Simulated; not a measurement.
**SiH (quartet): PBE, r2SCAN, PBE0, B3LYP, wB97M-V, B2PLYP over vertical spin and charge gaps, cc-pVTZ**

Aim: run SiH (quartet) with these functionals over vertical spin and charge gaps, and hold them against the top wave-function level at the same points.

Method: cc-pVTZ, all electrons in the functionals, frozen cores in the correlation of double hybrids and RPA; program: unnamed code, Gaussian basis.

The runs, in order: PBE, r2SCAN, PBE0, B3LYP, wB97M-V, B2PLYP, at charge 0, quartet; charge 0, doublet; charge 0, sextet; charge 1, triplet; charge 1, quintet.

20 further runs of the same task are left out: 3 for a known fault of the program, 6 that didn't finish, 11 set aside as unsound or not needed.

**1. The geometry**

The geometry is a PBE0/def2-TZVP stationary point (not a proven minimum).

2 atoms, charge 0, spin multiplicity 4.

Atoms are counted from 1 here; the program's logs count them from 0.

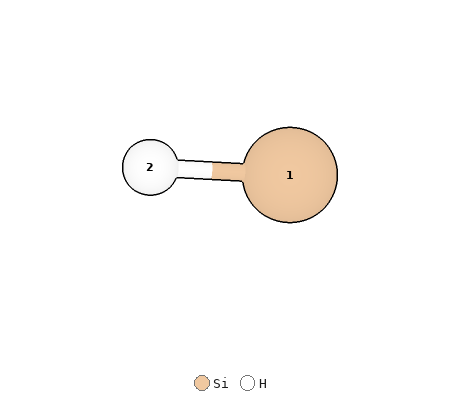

The structure; silicon light orange, hydrogen white; atoms are numbered from 1 in the order of the file.

No dispersion term is added; wB97M-V holds VV10 nonlocal correlation. B3LYP takes the VWN-RPA correlation.

The geometry shown and the zero of energy belong to the point charge 0, quartet. The yardstick, FCI, and other wave-function levels (R restricted, U unrestricted, valence and pair active spaces) come from earlier runs.

**2. PBE, charge 0, quartet**

The input, in.yaml:

```yaml
crystal:
  periodic: [false, false, false]
  atoms:
    - {symbol: Si, position_ang: [0.000000, 0.000000, 0.000000]}
    - {symbol: H, position_ang: [0.000000, 0.000000, 1.499536]}
basis:
  gaussian: {orbitals: cc-pVTZ}
magnetization: {spin_polarized: true, initial_magnetization: 3}
hamiltonian: {xc: {name: PBE}}
output: {orbitals: {seedname: orbitals}}
```

The run is started by

```console
$ dft run in.yaml --threads 1 --pin off --events-out ev --progress --plain --max-ram 2393MiB
```

What it wrote:

```text
Functional definition: PBE
  name "PBE"
  cite "Perdew, Burke & Ernzerhof, Phys. Rev. Lett. 77, 3865 (1996) doi:10.1103/PhysRevLett.77.3865"
  parent pbe
  parameter kappa = 0.804
  parameter beta = 0.06672455060314922
  exchange = pbe_x(kappa = kappa, mu = beta*pi^2/3)
  correlation = pbe_c(beta = beta)
335 factors; their error is unknown
mean field evaluation 1: about -7884.9001 eV, gradient 7.1e0 eV
mean field evaluation 2: about -7884.7678 eV, gradient 7.5e0 eV
mean field evaluation 4: about -7885.3636 eV, gradient 4.1e-1 eV
mean field evaluation 8: about -7885.3436 eV, gradient 2.5e-3 eV
mean field -7885.34358207 eV, -289.7810317634 hartree, gradient 4.2e-5 eV, S^2 3.750810; 0 other end points of the search recorded, 0 dependent functions left out
reference -7885.34361160 eV, -289.7810328484 hartree; 9, 6 occupied and 39, 42 virtual orbitals, 335 factors
Total energy: -7885.34361160 eV, -289.7810328484 hartree
```

Wall time 0.51 s (1 thread of Arm Neoverse V1, shared host).

From the report: ⟨S²⟩ of the determinant 3.751 (pure quartet: 3.75).

**3. PBE, charge 0, doublet**

Edit in.yaml of step 2 so:

```diff
@@ -7,3 +7,3 @@
   gaussian: {orbitals: cc-pVTZ}
-magnetization: {spin_polarized: true, initial_magnetization: 3}
+magnetization: {spin_polarized: true, initial_magnetization: 1}
 hamiltonian: {xc: {name: PBE}}
```

The command is unchanged.

What it wrote, shortened:

```text
Functional definition: PBE
  name "PBE"
  cite "Perdew, Burke & Ernzerhof, Phys. Rev. Lett. 77, 3865 (1996) doi:10.1103/PhysRevLett.77.3865"
  parent pbe
[...]
335 factors; their error is unknown
[...]
mean field -7886.93769267 eV, -289.8396142472 hartree, gradient 2.5e-5 eV, S^2 0.755275; 2 other end points of the search recorded, 0 dependent functions left out
reference -7886.93771815 eV, -289.8396151835 hartree; 8, 7 occupied and 40, 41 virtual orbitals, 335 factors
Total energy: -7886.93771815 eV, -289.8396151835 hartree
```

Wall time 0.81 s (1 thread of Arm Neoverse V1, shared host).

From the report: ⟨S²⟩ of the determinant 0.755 (pure doublet: 0.75).

From charge 0, quartet: -1.594 eV.

**4. PBE, charge 0, sextet**

Edit in.yaml of step 3 so:

```diff
@@ -7,3 +7,3 @@
   gaussian: {orbitals: cc-pVTZ}
-magnetization: {spin_polarized: true, initial_magnetization: 1}
+magnetization: {spin_polarized: true, initial_magnetization: 5}
 hamiltonian: {xc: {name: PBE}}
```

The command is unchanged.

What it wrote, shortened:

```text
Functional definition: PBE
  name "PBE"
  cite "Perdew, Burke & Ernzerhof, Phys. Rev. Lett. 77, 3865 (1996) doi:10.1103/PhysRevLett.77.3865"
  parent pbe
[...]
335 factors; their error is unknown
[...]
mean field -7875.18127609 eV, -289.4075739067 hartree, gradient 1.9e-5 eV, S^2 8.750010; 0 other end points of the search recorded, 0 dependent functions left out
reference -7875.18130627 eV, -289.4075750158 hartree; 10, 5 occupied and 38, 43 virtual orbitals, 335 factors
Total energy: -7875.18130627 eV, -289.4075750158 hartree
```

It took 0.6 s on 1 thread of Arm Neoverse V1, shared host.

From the report: ⟨S²⟩ of the determinant 8.750 (pure sextet: 8.75).

From charge 0, quartet: +10.162 eV.

**5. PBE, charge 1, triplet**

Edit in.yaml of step 4 so:

```diff
@@ -7,3 +7,4 @@
   gaussian: {orbitals: cc-pVTZ}
-magnetization: {spin_polarized: true, initial_magnetization: 5}
+total_charge: 1
+magnetization: {spin_polarized: true, initial_magnetization: 2}
 hamiltonian: {xc: {name: PBE}}
```

The command is unchanged.

What it wrote, shortened:

```text
Functional definition: PBE
  name "PBE"
  cite "Perdew, Burke & Ernzerhof, Phys. Rev. Lett. 77, 3865 (1996) doi:10.1103/PhysRevLett.77.3865"
  parent pbe
[...]
335 factors; their error is unknown
[...]
mean field -7876.87973916 eV, -289.4699912732 hartree, gradient 1.2e-5 eV, S^2 2.003192; 3 other end points of the search recorded, 0 dependent functions left out
reference -7876.87976966 eV, -289.4699923941 hartree; 8, 6 occupied and 40, 42 virtual orbitals, 335 factors
Total energy: -7876.87976966 eV, -289.4699923941 hartree
```

Run time: 0.66 s. Hardware: 1 thread of Arm Neoverse V1, shared host.

From the report: ⟨S²⟩ of the determinant 2.003 (pure triplet: 2.00).

From charge 0, quartet: +8.464 eV.

**6. PBE, charge 1, quintet**

Edit in.yaml of step 5 so:

```diff
@@ -8,3 +8,3 @@
 total_charge: 1
-magnetization: {spin_polarized: true, initial_magnetization: 2}
+magnetization: {spin_polarized: true, initial_magnetization: 4}
 hamiltonian: {xc: {name: PBE}}
```

Same command.

What it wrote, shortened:

```text
Functional definition: PBE
  name "PBE"
  cite "Perdew, Burke & Ernzerhof, Phys. Rev. Lett. 77, 3865 (1996) doi:10.1103/PhysRevLett.77.3865"
  parent pbe
[...]
335 factors; their error is unknown
[...]
mean field -7870.23060965 eV, -289.2256402706 hartree, gradient 6.3e-6 eV, S^2 6.000010; 0 other end points of the search recorded, 0 dependent functions left out
reference -7870.23064033 eV, -289.2256413984 hartree; 9, 5 occupied and 39, 43 virtual orbitals, 335 factors
Total energy: -7870.23064033 eV, -289.2256413984 hartree
```

Run time: 0.57 s. Hardware: 1 thread of Arm Neoverse V1, shared host.

From the report: ⟨S²⟩ of the determinant 6.000 (pure quintet: 6.00).

From charge 0, quartet: +15.113 eV.

**7. r2SCAN, charge 0, quartet**

The input, in.yaml:

```yaml
crystal:
  periodic: [false, false, false]
  atoms:
    - {symbol: Si, position_ang: [0.000000, 0.000000, 0.000000]}
    - {symbol: H, position_ang: [0.000000, 0.000000, 1.499536]}
basis:
  gaussian: {orbitals: cc-pVTZ}
magnetization: {spin_polarized: true, initial_magnetization: 3}
hamiltonian: {xc: {name: r2SCAN}}
```

Same command.

What it wrote, shortened:

```text
Functional definition: r2SCAN
  name "r2SCAN"
  cite "Furness, Kaplan, Ning, Perdew & Sun, J. Phys. Chem. Lett. 11, 8208 (2020) doi:10.1021/acs.jpclett.0c02405"
  cite "Furness, Kaplan, Ning, Perdew & Sun, J. Phys. Chem. Lett. 11, 9248 (2020) doi:10.1021/acs.jpclett.0c03077"
  parent r2scan
[...]
335 factors; their error is unknown
[...]
mean field -7888.84838200 eV, -289.9098307850 hartree, gradient 1.5e-5 eV, S^2 3.751512; 0 other end points of the search recorded, 0 dependent functions left out
reference -7888.84839182 eV, -289.9098311457 hartree; 9, 6 occupied and 39, 42 virtual orbitals, 335 factors
Total energy: -7888.84839182 eV, -289.9098311457 hartree
```

Wall time 1.4 s (1 thread of Arm Neoverse V1, shared host).

From the report: ⟨S²⟩ of the determinant 3.752 (pure quartet: 3.75).

**8. r2SCAN, charge 0, doublet**

Edit in.yaml of step 7 so:

```diff
@@ -7,3 +7,3 @@
   gaussian: {orbitals: cc-pVTZ}
-magnetization: {spin_polarized: true, initial_magnetization: 3}
+magnetization: {spin_polarized: true, initial_magnetization: 1}
 hamiltonian: {xc: {name: r2SCAN}}
```

Same command.

What it wrote, shortened:

```text
Functional definition: r2SCAN
  name "r2SCAN"
  cite "Furness, Kaplan, Ning, Perdew & Sun, J. Phys. Chem. Lett. 11, 8208 (2020) doi:10.1021/acs.jpclett.0c02405"
  cite "Furness, Kaplan, Ning, Perdew & Sun, J. Phys. Chem. Lett. 11, 9248 (2020) doi:10.1021/acs.jpclett.0c03077"
  parent r2scan
[...]
335 factors; their error is unknown
[...]
mean field -7890.21834106 eV, -289.9601758520 hartree, gradient 2.7e-6 eV, S^2 0.760388; 2 other end points of the search recorded, 0 dependent functions left out
reference -7890.21835042 eV, -289.9601761958 hartree; 8, 7 occupied and 40, 41 virtual orbitals, 335 factors
Total energy: -7890.21835042 eV, -289.9601761958 hartree
```

It took 2.9 s on 1 thread of Arm Neoverse V1, shared host.

From the report: ⟨S²⟩ of the determinant 0.760 (pure doublet: 0.75).

From charge 0, quartet: -1.370 eV.

**9. r2SCAN, charge 0, sextet**

Edit in.yaml of step 8 so:

```diff
@@ -7,3 +7,4 @@
   gaussian: {orbitals: cc-pVTZ}
-magnetization: {spin_polarized: true, initial_magnetization: 1}
+magnetization: {spin_polarized: true, initial_magnetization: 5}
 hamiltonian: {xc: {name: r2SCAN}}
+output: {forces: true}
```

The command is unchanged.

What it wrote, shortened:

```text
Functional definition: r2SCAN
  name "r2SCAN"
  cite "Furness, Kaplan, Ning, Perdew & Sun, J. Phys. Chem. Lett. 11, 8208 (2020) doi:10.1021/acs.jpclett.0c02405"
  cite "Furness, Kaplan, Ning, Perdew & Sun, J. Phys. Chem. Lett. 11, 9248 (2020) doi:10.1021/acs.jpclett.0c03077"
  parent r2scan
[...]
335 factors; their error is unknown
[...]
mean field -7878.99964461 eV, -289.5478963618 hartree, gradient 8.5e-6 eV, S^2 8.750062; 0 other end points of the search recorded, 0 dependent functions left out
[...]
reference -7878.99965376 eV, -289.5478966978 hartree; 10, 5 occupied and 38, 43 virtual orbitals, 335 factors
Total energy: -7878.99965376 eV, -289.5478966978 hartree
Atom 0 at     0.000000     0.000000     0.000000 Å, force     0.000000     0.000000    -8.976787 eV/Å
Atom 1 at     0.000000     0.000000     1.499536 Å, force     0.000000    -0.000000     8.976787 eV/Å
Dipole moment:    -0.000000     0.000000     0.307259 e Å
```

Wall time 1.5 s (1 thread of Arm Neoverse V1, shared host).

From the report: ⟨S²⟩ of the determinant 8.750 (pure sextet: 8.75).

From charge 0, quartet: +9.849 eV.

**10. r2SCAN, charge 1, triplet**

Edit in.yaml of step 9 so:

```diff
@@ -7,4 +7,4 @@
   gaussian: {orbitals: cc-pVTZ}
-magnetization: {spin_polarized: true, initial_magnetization: 5}
+total_charge: 1
+magnetization: {spin_polarized: true, initial_magnetization: 2}
 hamiltonian: {xc: {name: r2SCAN}}
-output: {forces: true}
```

Same command.

What it wrote, shortened:

```text
Functional definition: r2SCAN
  name "r2SCAN"
  cite "Furness, Kaplan, Ning, Perdew & Sun, J. Phys. Chem. Lett. 11, 8208 (2020) doi:10.1021/acs.jpclett.0c02405"
  cite "Furness, Kaplan, Ning, Perdew & Sun, J. Phys. Chem. Lett. 11, 9248 (2020) doi:10.1021/acs.jpclett.0c03077"
  parent r2scan
[...]
335 factors; their error is unknown
[...]
mean field -7880.23872963 eV, -289.5934318962 hartree, gradient 3.0e-5 eV, S^2 2.007083; 2 other end points of the search recorded, 0 dependent functions left out
reference -7880.23874056 eV, -289.5934322978 hartree; 8, 6 occupied and 40, 42 virtual orbitals, 335 factors
Total energy: -7880.23874056 eV, -289.5934322978 hartree
```

It took 1.7 s on 1 thread of Arm Neoverse V1, shared host.

From the report: ⟨S²⟩ of the determinant 2.007 (pure triplet: 2.00).

From charge 0, quartet: +8.610 eV.

**11. r2SCAN, charge 1, quintet**

Edit in.yaml of step 10 so:

```diff
@@ -8,3 +8,3 @@
 total_charge: 1
-magnetization: {spin_polarized: true, initial_magnetization: 2}
+magnetization: {spin_polarized: true, initial_magnetization: 4}
 hamiltonian: {xc: {name: r2SCAN}}
```

Launched as before.

What it wrote, shortened:

```text
Functional definition: r2SCAN
  name "r2SCAN"
  cite "Furness, Kaplan, Ning, Perdew & Sun, J. Phys. Chem. Lett. 11, 8208 (2020) doi:10.1021/acs.jpclett.0c02405"
  cite "Furness, Kaplan, Ning, Perdew & Sun, J. Phys. Chem. Lett. 11, 9248 (2020) doi:10.1021/acs.jpclett.0c03077"
  parent r2scan
[...]
335 factors; their error is unknown
[...]
mean field -7874.04543816 eV, -289.3658326327 hartree, gradient 1.6e-5 eV, S^2 6.000059; 0 other end points of the search recorded, 0 dependent functions left out
reference -7874.04544859 eV, -289.3658330162 hartree; 9, 5 occupied and 39, 43 virtual orbitals, 335 factors
Total energy: -7874.04544859 eV, -289.3658330162 hartree
```

Wall time 1.3 s (1 thread of Arm Neoverse V1, shared host).

From the report: ⟨S²⟩ of the determinant 6.000 (pure quintet: 6.00).

From charge 0, quartet: +14.803 eV.

**12. PBE0, charge 0, quartet**

The input, in.yaml:

```yaml
crystal:
  periodic: [false, false, false]
  atoms:
    - {symbol: Si, position_ang: [0.000000, 0.000000, 0.000000]}
    - {symbol: H, position_ang: [0.000000, 0.000000, 1.499536]}
basis:
  gaussian: {orbitals: cc-pVTZ}
magnetization: {spin_polarized: true, initial_magnetization: 3}
hamiltonian: {xc: {name: PBE0}}
output: {orbitals: {seedname: orbitals}}
```

Same command.

What it wrote, shortened:

```text
Functional definition: PBE0
  name "PBE0"
  cite "Adamo & Barone, J. Chem. Phys. 110, 6158 (1999) doi:10.1063/1.478522"
  cite "Perdew, Burke & Ernzerhof, Phys. Rev. Lett. 77, 3865 (1996) doi:10.1103/PhysRevLett.77.3865"
  parent pbe
[...]
344 factors; their error is unknown
[...]
mean field -7886.14587686 eV, -289.8105155529 hartree, gradient 5.2e-5 eV, S^2 3.751180; 0 other end points of the search recorded, 0 dependent functions left out
reference -7886.14589895 eV, -289.8105163648 hartree; 9, 6 occupied and 39, 42 virtual orbitals, 344 factors
Total energy: -7886.14589895 eV, -289.8105163648 hartree
```

Wall time 0.51 s (1 thread of Arm Neoverse V1, shared host).

From the report: ⟨S²⟩ of the determinant 3.751 (pure quartet: 3.75).

**13. PBE0, charge 0, doublet**

Edit in.yaml of step 12 so:

```diff
@@ -7,3 +7,3 @@
   gaussian: {orbitals: cc-pVTZ}
-magnetization: {spin_polarized: true, initial_magnetization: 3}
+magnetization: {spin_polarized: true, initial_magnetization: 1}
 hamiltonian: {xc: {name: PBE0}}
```

Launched as before.

What it wrote, shortened:

```text
Functional definition: PBE0
  name "PBE0"
  cite "Adamo & Barone, J. Chem. Phys. 110, 6158 (1999) doi:10.1063/1.478522"
  cite "Perdew, Burke & Ernzerhof, Phys. Rev. Lett. 77, 3865 (1996) doi:10.1103/PhysRevLett.77.3865"
  parent pbe
[...]
344 factors; their error is unknown
[...]
mean field -7887.70496771 eV, -289.8678110849 hartree, gradient 2.0e-5 eV, S^2 0.757285; 1 other end points of the search recorded, 0 dependent functions left out
reference -7887.70498684 eV, -289.8678117881 hartree; 8, 7 occupied and 40, 41 virtual orbitals, 344 factors
Total energy: -7887.70498684 eV, -289.8678117881 hartree
```

It took 0.69 s on 1 thread of Arm Neoverse V1, shared host.

From the report: ⟨S²⟩ of the determinant 0.757 (pure doublet: 0.75).

From charge 0, quartet: -1.559 eV.

(Part 1 of 3 ends here.)
